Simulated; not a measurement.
# ZrGeSe: a Zr atom hops into a vacancy

Aim: the barrier for Zr10 to jump 3.69 Å into the empty Zr site beside it, in a 2×2×1 supercell of ZrGeSe with one Zr atom removed. The band relaxes its own ends first.

All numbers below are computed with an electronic-structure code (DFT PBE, plane waves, PAW, scalar-relativistic, no spin polarisation).

### 1 Starting point

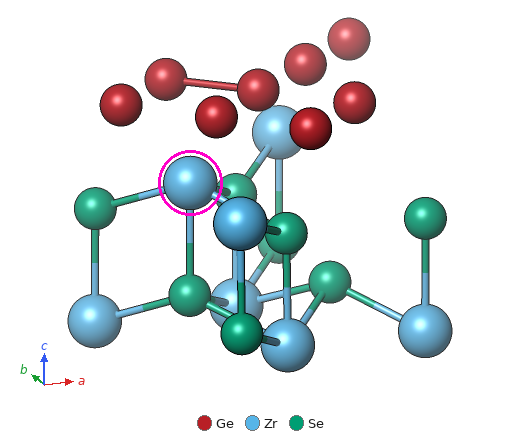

Start, viewed from a free direction; germanium red, zirconium blue, selenium teal. Each atom of the cell is drawn once, at one copy chosen for all pictures, so bonds across the cell's faces may be missing. Ringed: Zr10.

The empty site lies at (5.54, 3.70, 6.05) Å, and Zr10 starts at (1.84, 3.69, 6.06) Å. All atoms were shaken by about 0.02 Å to break the symmetry.

Its coordinates follow in the input file.

### 2 Nudged elastic band

crystal.atoms is the first end and neb.final_atoms the second, which differs in Zr10 alone.

The input, input.yaml:

```yaml
crystal:
  lattice:
    - [7.391452, 0.0, 0.0]
    - [0.0, 7.391452, 0.0]
    - [0.0, 0.0, 8.252786]
  atoms:
    - { symbol: Ge, position: [-0.00158696, -0.0013815, -0.0012469] }
    - { symbol: Ge, position: [0.25111622, 0.24926863, 0.00082759] }
    - { symbol: Zr, position: [-0.00349538, 0.24964601, 0.26739517] }
    - { symbol: Zr, position: [0.24522379, 0.00055529, 0.72771154] }
    - { symbol: Se, position: [-0.00275701, 0.2499388, 0.6185426] }
    - { symbol: Se, position: [0.25090196, 0.00029408, 0.38353646] }
    - { symbol: Ge, position: [0.00200104, 0.49847236, 8.204e-05] }
    - { symbol: Ge, position: [0.25340904, 0.7479639, -0.00158908] }
    - { symbol: Zr, position: [-0.0003806, 0.74912534, 0.26588619] }
    - { symbol: Zr, position: [0.24938592, 0.49950553, 0.73482862] }
    - { symbol: Se, position: [0.00175328, 0.74917506, 0.61665516] }
    - { symbol: Se, position: [0.246705, 0.49741941, 0.38439334] }
    - { symbol: Ge, position: [0.49718775, 0.0021729, 0.00178134] }
    - { symbol: Ge, position: [0.74473609, 0.24965933, 0.00187849] }
    - { symbol: Zr, position: [0.5039195, 0.2437113, 0.26752855] }
    - { symbol: Zr, position: [0.74856197, -0.00311408, 0.72972271] }
    - { symbol: Se, position: [0.50004746, 0.24827991, 0.61613056] }
    - { symbol: Se, position: [0.74832121, -0.00056731, 0.38593909] }
    - { symbol: Ge, position: [0.49409108, 0.50616431, 0.00205731] }
    - { symbol: Ge, position: [0.75175222, 0.75000115, 0.00098181] }
    - { symbol: Zr, position: [0.50512595, 0.74997284, 0.27125884] }
    - { symbol: Se, position: [0.5028561, 0.74872832, 0.61680103] }
    - { symbol: Se, position: [0.7475914, 0.49909127, 0.38157104] }
kpoints:
  mp_grid: { grid: [2, 2, 2] }
magnetization:
  spin_polarized: false
scf:
  occupations: { method: fermi_dirac, width: 0.1 }
hamiltonian:
  pseudopotentials: { kind: paw }
  xc: pbe
basis:
  ecutwfc: 420
neb:
  images: 5
  relax_end_points: true
  climbing: true
  f_tol: 0.1
  max_iterations: 40
  order_check: false
  final_atoms:
    - { symbol: Ge, position: [-0.00158696, -0.0013815, -0.0012469] }
    - { symbol: Ge, position: [0.25111622, 0.24926863, 0.00082759] }
    - { symbol: Zr, position: [-0.00349538, 0.24964601, 0.26739517] }
    - { symbol: Zr, position: [0.24522379, 0.00055529, 0.72771154] }
    - { symbol: Se, position: [-0.00275701, 0.2499388, 0.6185426] }
    - { symbol: Se, position: [0.25090196, 0.00029408, 0.38353646] }
    - { symbol: Ge, position: [0.00200104, 0.49847236, 8.204e-05] }
    - { symbol: Ge, position: [0.25340904, 0.7479639, -0.00158908] }
    - { symbol: Zr, position: [-0.0003806, 0.74912534, 0.26588619] }
    - { symbol: Zr, position: [0.74919419, 0.50106832, 0.73266376] }
    - { symbol: Se, position: [0.00175328, 0.74917506, 0.61665516] }
    - { symbol: Se, position: [0.246705, 0.49741941, 0.38439334] }
    - { symbol: Ge, position: [0.49718775, 0.0021729, 0.00178134] }
    - { symbol: Ge, position: [0.74473609, 0.24965933, 0.00187849] }
    - { symbol: Zr, position: [0.5039195, 0.2437113, 0.26752855] }
    - { symbol: Zr, position: [0.74856197, -0.00311408, 0.72972271] }
    - { symbol: Se, position: [0.50004746, 0.24827991, 0.61613056] }
    - { symbol: Se, position: [0.74832121, -0.00056731, 0.38593909] }
    - { symbol: Ge, position: [0.49409108, 0.50616431, 0.00205731] }
    - { symbol: Ge, position: [0.75175222, 0.75000115, 0.00098181] }
    - { symbol: Zr, position: [0.50512595, 0.74997284, 0.27125884] }
    - { symbol: Se, position: [0.5028561, 0.74872832, 0.61680103] }
    - { symbol: Se, position: [0.7475914, 0.49909127, 0.38157104] }
```

Command:

```
$ dft run input.yaml --threads 4 --pin off --max-ram 8192MiB --backend cpu --events-out ev --progress --plain --runs-dir out
```

Output, shortened:

```text
Warning: neb: disabling space-group detection — the band's intermediate images generally break the endpoint symmetry, so no spatial operation reduces the k-mesh or symmetrises the density, except that a semilocal band can use its path's symmetry ahead of convergence; time reversal is [...]
Warning: RAYON_NUM_THREADS=4 ignored (pool sized by the plan → 4); use --threads N
[...]
Pseudopotentials: kind: paw
Pseudopotential: Ge, paw, valence charge 14, recommended cutoff 420 eV (normal), Ge.paw
Pseudopotential: Zr, paw, valence charge 12, recommended cutoff 420 eV (normal), Zr.paw
Pseudopotential: Se, paw, valence charge 16, recommended cutoff 420 eV (normal), Se.paw
Functional definition: PBE
[...]
parallel-image band execution: 4 concurrent image workers
NEB image 0
Crystal: 23 atoms, lattice volume = 450.879 Å³
Basis set: ecut = 420 eV, 8867 PW (Γ), exchange–correlation on 100×100×120 points (8 copies of the dense FFT grid, shifted against one another)
Bands: 195, of which v1, the nominal top of the filled ones, is band 162 counted from 1 (161 counted from 0)
Symmetry: 1 space group operations
k-points: 8
[...]
SCF iter   1: F=—  HF=-107420.325165 eV  |F-HF|=—  |Δ(HF+E_count)|=         —  Δρ=5.30e-3  dr2=5.72e-1  ethr=1.77e-3  ⟨swp⟩=5.6  Hψ=5887  notcnv=0  defer=7
[...]
NSCF: frozen V_eff on 8 k-points
NEB image 6
[...]
NSCF: frozen V_eff on 8 k-points
NEB end point (image 0): max|allowed force component| = 7.045e-1 eV/Å (the criterion of neb.relax_end_points is 2.000e-2)
NEB end point (image 6): max|allowed force component| = 7.085e-1 eV/Å (the criterion of neb.relax_end_points is 2.000e-2)
NEB image 0, for its relaxation
[...]
NEB image 0, for its relaxation
[...]
NEB image 0, for its relaxation
[...]
SCF iter   3: F=—  HF=-107420.495575 eV  |F-HF|=—  |Δ(HF+E_count)|=   1.51e-1  Δρ=1.36e-3  dr2=2.87e-2  ethr=1.64e-4  ⟨swp⟩=2.0  Hψ=2615  notcnv=0  defer=62
```

### 3 More of the same log

The log, continued, shortened:

```text
SCF iter   4: F=—  HF=-107420.490732 eV  |F-HF|=—  |Δ(HF+E_count)|=   4.84e-3  Δρ=4.10e-4  dr2=2.88e-3  ethr=8.87e-6  ⟨swp⟩=2.0  Hψ=2637  notcnv=0  defer=62
[...]
NEB image 0, for its relaxation
[...]
NEB image 0
[...]
NSCF: frozen V_eff on 8 k-points
NEB end point (image 0): relaxed in 30 SCF iterations, 0.228400 eV lower, largest move of an atom 0.095 Å; not tested for a saddle point
NEB image 6, for its relaxation
[...]
NEB image 6, for its relaxation
[...]
NEB image 6, for its relaxation
[...]
NEB image 6, for its relaxation
[...]
NEB image 6, for its relaxation
[...]
NEB image 6
[...]
NSCF: frozen V_eff on 8 k-points
NEB end point (image 6): relaxed in 35 SCF iterations, 0.231128 eV lower, largest move of an atom 0.081 Å; not tested for a saddle point
NEB image 1
[...]
NEB image 2
[...]
SCF iter   7: F=—  HF=-107413.509139 eV  |F-HF|=—  |Δ(HF+E_count)|=   5.61e-4  Δρ=3.33e-5  dr2=1.48e-5  ethr=2.13e-8  ⟨swp⟩=2.0  Hψ=2713  notcnv=0  defer=44
```

### 4 The output, continued

The log, continued, shortened:

```text
SCF iter   8: F=—  HF=-107413.509145 eV  |F-HF|=—  |Δ(HF+E_count)|=   5.66e-6  Δρ=1.94e-5  dr2=5.23e-6  ethr=4.57e-9  ⟨swp⟩=2.0  Hψ=2681  notcnv=0  defer=48
[...]
NEB image 3
[...]
NEB image 4
[...]
NEB image 5
[...]
SCF iter   9: F=-107418.613539 eV  HF=-107418.613539 eV  |F-HF|=5.27e-9  |Δ(HF+E_count)|=   4.44e-9  Δρ=1.38e-6  dr2=1.08e-8  ethr=3.09e-11  ⟨swp⟩=4.0  Hψ=4767  notcnv=0
[...]
NEB iter   1: max|band force component| = 1.235e1 eV/Å  barrier→ = 10.3755 eV  barrier← = 10.3758 eV  Δτ_max = 0.2000 Å  (71 SCF iters)
[...]
NEB iter   7: max|band force component| = 1.151e-1 eV/Å  barrier→ = 3.9833 eV  barrier← = 3.9835 eV  CI = image 3  Δτ_max = 0.0122 Å  (36 SCF iters)
NEB iter   8: max|band force component| = 3.190e-2 eV/Å  barrier→ = 3.9820 eV  barrier← = 3.9822 eV  CI = image 3  Δτ_max = 0.0000 Å  (33 SCF iters)
SCF converged after 7 iterations
[...]
    - { symbol: Ge, position: [0.4994071020959453, -0.0006589209990879043, 0.0008203309815133734] }
    - { symbol: Ge, position: [0.7447475858227028, 0.2594268408260272, -0.01608658913984507] }
    - { symbol: Zr, position: [0.49940695165593224, 0.23989976582283498, 0.27083554820329675] }
    - { symbol: Zr, position: [0.7639863311016489, -0.0006579809037287953, 0.7228639130310766] }
    - { symbol: Se, position: [0.49940682146615306, 0.20728323305509014, 0.5996377266231501] }
    - { symbol: Se, position: [0.761258085503213, -0.000657536577135383, 0.3711977031972482] }
    - { symbol: Ge, position: [0.49941115539552544, 0.4993378914806561, 0.054947704481485074] }
    - { symbol: Ge, position: [0.7447462697722236, 0.7392534806011538, -0.016088277508769486] }
    - { symbol: Zr, position: [0.49940666112323334, 0.7587834731050195, 0.2708334918980399] }
    - { symbol: Se, position: [0.4994059143810646, 0.7914053260647764, 0.5996340532148623] }
    - { symbol: Se, position: [0.7442265888884841, 0.49934292975923367, 0.39559570666557803] }
```

Wall time 20 min (4 threads of Arm Neoverse V1, shared host); peak memory 4.1 GiB.

### 5 The band, image by image

Images 0 and 6 are the ends. Energies count from image 0; the path length is the program's own measure over all atoms.

| image | path (Å) | energy (eV) | Zr10 x y z (Å) | band force (eV/Å) |
| --- | --- | --- | --- | --- |
| 0 | 0.000 | 0.0000 | 1.84 3.69 6.04 | - |
| 1 | 0.695 | 1.0435 | 2.36 3.69 6.04 | 0.010 |
| 2 | 1.389 | 3.2026 | 3.01 3.69 6.10 | 0.016 |
| 3* | 2.084 | 3.9820 | 3.69 3.69 6.16 | 0.032 |
| 4 | 2.779 | 3.2027 | 4.37 3.69 6.10 | 0.016 |
| 5 | 3.474 | 1.0438 | 5.02 3.69 6.04 | 0.010 |
| 6 | 4.168 | -0.0003 | 5.54 3.69 6.04 | - |

The star marks the climbing image.

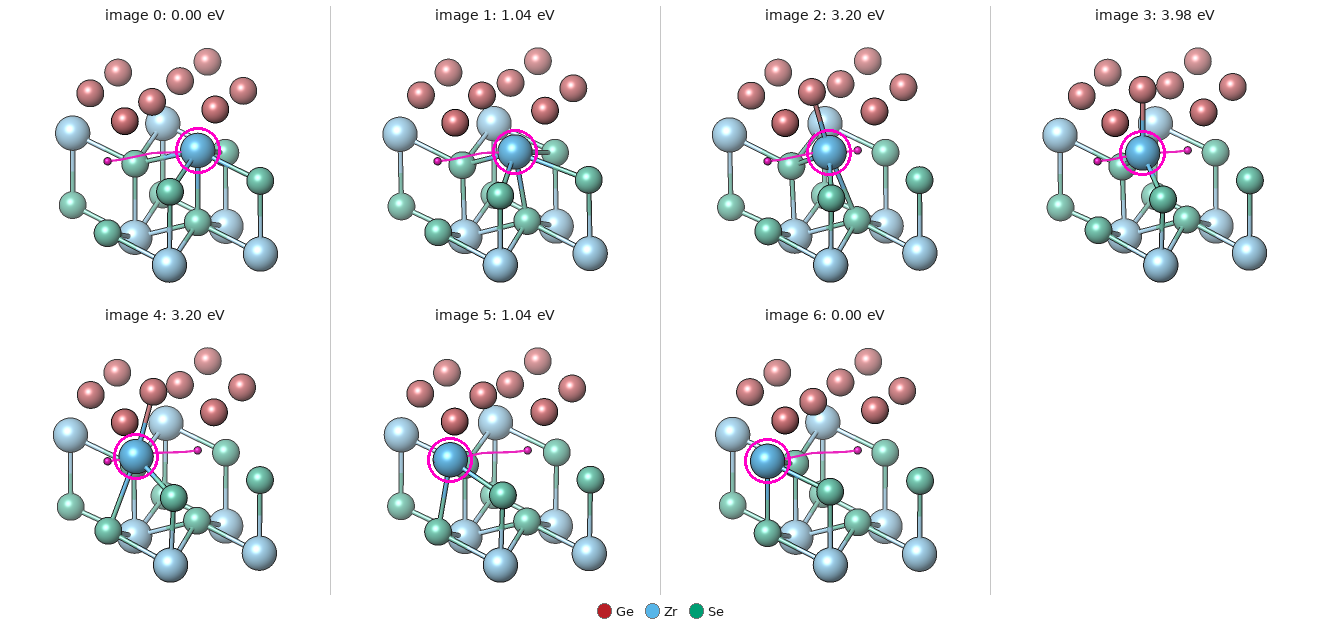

The images of the last band, seen from a free direction. Ringed: Zr10. The magenta line is the track of the ringed atom over the whole band, with dots at its ends. Each atom of the cell is drawn once, at one copy chosen for all pictures, so bonds across the cell's faces may be missing; the others are paled. Sticks join atoms closer than a bonding distance in each image.

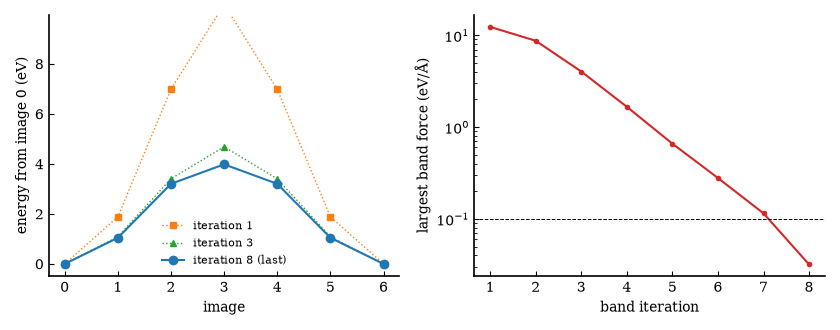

Left: energy of each image for early iterations and the last one (lines only join the points; early values far above the last band run off the scale). Right: the largest band force by iteration, with the threshold dashed.

The top of the band by iteration:

```csv
iteration,highest image above image 0 (eV),largest band force (eV/Å)
1,10.3755,12.349
2,6.6049,8.717
3,4.6837,4.028
4,4.1221,1.665
5,4.0099,0.660
6,3.9872,0.279
7,3.9833,0.115
8,3.9820,0.032
```

The band as a trajectory file:

```xyz
23
Lattice="7.391 0.000 0.000 0.000 7.391 0.000 0.000 0.000 8.253" Properties=species:S:1:pos:R:3 pbc="T T T" image=0 dE=0.0000
Ge    0.012   -0.005    0.007
Ge    1.844    1.826    0.007
Zr   -0.024    1.863    2.207
Zr    1.844   -0.005    5.995
Se   -0.006    1.844    5.161
Se    1.843   -0.005    3.133
Ge   -0.025    3.691   -0.035
Ge    1.843    5.555    0.007
Zr   -0.024    5.519    2.207
Zr    1.843    3.691    6.043
Se   -0.006    5.537    5.160
Se    1.843    3.691    3.148
Ge    3.675   -0.005    0.007
Ge    5.540    1.863   -0.035
Zr    3.712    1.863    2.207
Zr    5.539   -0.005    6.043
Se    3.693    1.844    5.160
Se    5.540   -0.005    3.148
Ge    3.713    3.690   -0.035
Ge    5.539    5.517   -0.035
Zr    3.711    5.519    2.207
Se    3.693    5.537    5.160
Se    5.539    3.691    3.149
23
Lattice="7.391 0.000 0.000 0.000 7.391 0.000 0.000 0.000 8.253" Properties=species:S:1:pos:R:3 pbc="T T T" image=1 dE=1.0435
Ge   -0.008   -0.005    0.028
Ge    1.839    1.867   -0.052
Zr   -0.022    1.892    2.223
Zr    1.791   -0.005    5.981
Se    0.031    1.907    5.188
Se    1.776   -0.005    3.110
Ge   -0.029    3.691    0.066
Ge    1.839    5.515   -0.052
Zr   -0.022    5.490    2.223
Zr    2.365    3.691    6.043
Se    0.031    5.474    5.188
Se    1.864    3.691    3.202
Ge    3.660   -0.005    0.005
Ge    5.518    1.877   -0.107
Zr    3.693    1.814    2.222
Zr    5.650   -0.005    6.011
Se    3.746    1.686    5.059
Se    5.588   -0.005    3.098
Ge    3.717    3.691    0.222
Ge    5.518    5.504   -0.107
Zr    3.693    5.568    2.222
Se    3.746    5.695    5.059
Se    5.514    3.691    3.184
23
Lattice="7.391 0.000 0.000 0.000 7.391 0.000 0.000 0.000 8.253" Properties=species:S:1:pos:R:3 pbc="T T T" image=2 dE=3.2026
Ge   -0.004   -0.005    0.031
Ge    1.851    1.892   -0.092
Zr   -0.014    1.906    2.234
Zr    1.752   -0.005    5.974
Se    0.005    1.890    5.179
Se    1.762   -0.005    3.088
Ge   -0.032    3.691    0.108
Ge    1.851    5.489   -0.092
Zr   -0.014    5.476    2.234
Zr    3.014    3.691    6.097
Se    0.005    5.492    5.179
Se    1.873    3.691    3.243
Ge    3.672   -0.005    0.006
Ge    5.510    1.892   -0.124
Zr    3.689    1.789    2.228
Zr    5.670   -0.005    5.987
Se    3.741    1.576    4.988
Se    5.609   -0.005    3.072
Ge    3.722    3.691    0.364
Ge    5.510    5.489   -0.124
Zr    3.689    5.593    2.228
Se    3.741    5.806    4.988
Se    5.509    3.691    3.217
23
Lattice="7.391 0.000 0.000 0.000 7.391 0.000 0.000 0.000 8.253" Properties=species:S:1:pos:R:3 pbc="T T T" image=3 dE=3.9820
Ge   -0.004   -0.005    0.023
Ge    1.878    1.918   -0.133
Zr   -0.004    1.914    2.236
Zr    1.736   -0.005    5.966
Se   -0.004    1.873    5.174
Se    1.756   -0.005    3.063
Ge   -0.004    3.691    0.125
Ge    1.878    5.464   -0.133
Zr   -0.004    5.467    2.236
Zr    3.691    3.691    6.158
Se   -0.004    5.509    5.174
Se    1.882    3.691    3.265
Ge    3.691   -0.005    0.007
Ge    5.505    1.918   -0.133
Zr    3.691    1.773    2.235
Zr    5.647   -0.005    5.966
Se    3.691    1.532    4.949
Se    5.627   -0.005    3.063
Ge    3.691    3.691    0.453
Ge    5.505    5.464   -0.133
Zr    3.691    5.609    2.235
Se    3.691    5.850    4.949
Se    5.501    3.691    3.265
23
Lattice="7.391 0.000 0.000 0.000 7.391 0.000 0.000 0.000 8.253" Properties=species:S:1:pos:R:3 pbc="T T T" image=4 dE=3.2027
Ge   -0.005   -0.005    0.030
Ge    1.873    1.892   -0.124
Zr    0.005    1.906    2.234
Zr    1.713   -0.005    5.986
Se   -0.013    1.890    5.178
Se    1.774   -0.005    3.071
Ge    0.023    3.691    0.108
Ge    1.873    5.490   -0.124
Zr    0.005    5.476    2.234
Zr    4.369    3.691    6.097
Se   -0.013    5.492    5.178
Se    1.873    3.691    3.217
Ge    3.710   -0.005    0.005
Ge    5.532    1.892   -0.092
Zr    3.693    1.789    2.228
Zr    5.630   -0.005    5.974
Se    3.641    1.576    4.988
Se    5.621   -0.005    3.087
Ge    3.661    3.691    0.364
Ge    5.532    5.490   -0.092
Zr    3.693    5.593    2.228
Se    3.641    5.806    4.988
Se    5.510    3.691    3.243
23
Lattice="7.391 0.000 0.000 0.000 7.391 0.000 0.000 0.000 8.253" Properties=species:S:1:pos:R:3 pbc="T T T" image=5 dE=1.0438
Ge   -0.001   -0.005    0.028
Ge    1.865    1.878   -0.107
Zr    0.013    1.892    2.222
Zr    1.733   -0.005    6.011
Se   -0.040    1.907    5.187
Se    1.794   -0.005    3.098
Ge    0.020    3.691    0.066
Ge    1.865    5.504   -0.107
Zr    0.013    5.490    2.222
Zr    5.018    3.691    6.043
Se   -0.040    5.475    5.187
Se    1.868    3.691    3.184
Ge    3.723   -0.005    0.004
Ge    5.544    1.867   -0.052
Zr    3.690    1.814    2.221
Zr    5.592   -0.005    5.980
Se    3.637    1.687    5.058
Se    5.607   -0.005    3.110
Ge    3.666    3.691    0.221
Ge    5.544    5.515   -0.052
Zr    3.690    5.568    2.221
Se    3.637    5.695    5.058
Se    5.518    3.691    3.202
23
Lattice="7.391 0.000 0.000 0.000 7.391 0.000 0.000 0.000 8.253" Properties=species:S:1:pos:R:3 pbc="T T T" image=6 dE=-0.0003
Ge   -0.022   -0.005    0.005
Ge    1.843    1.865   -0.035
Zr    0.015    1.863    2.206
Zr    1.843   -0.005    6.043
Se   -0.001    1.847    5.161
Se    1.843   -0.005    3.149
Ge    0.018    3.691   -0.035
Ge    1.843    5.517   -0.035
Zr    0.015    5.519    2.206
Zr    5.539    3.691    6.043
Se   -0.001    5.535    5.161
Se    1.843    3.691    3.148
Ge    3.709   -0.005    0.004
Ge    5.539    1.826    0.004
Zr    3.672    1.863    2.206
Zr    5.539   -0.005    5.991
Se    3.688    1.847    5.161
Se    5.539   -0.005    3.133
Ge    3.669    3.691   -0.035
Ge    5.539    5.556    0.004
Zr    3.672    5.519    2.206
Se    3.688    5.535    5.161
Se    5.539    3.691    3.149
```

### 6 Results

| quantity | value |
| --- | --- |
| relaxation of the ends | 0.228 eV lower, moves up to 0.10 Å; 0.231 eV lower, moves up to 0.08 Å |
| barrier forwards | 3.98 eV |
| barrier backwards | 3.98 eV |
| second end relative to first | 0.000 eV |
| highest image | 3 of 0 to 6, climbing |
| band iterations | 8 |

**Reading.** The barrier from the first end is 3.98 eV, 154 times kT at 300 K; with a typical attempt rate of 10^13 per second that is roughly 10^-54 events a second. The ends differ by 1 meV at most. The input switches the test of curvatures off, so the top was not shown to be a first-order saddle. The cell of 23 atoms is small, so the barrier is not converged with size.
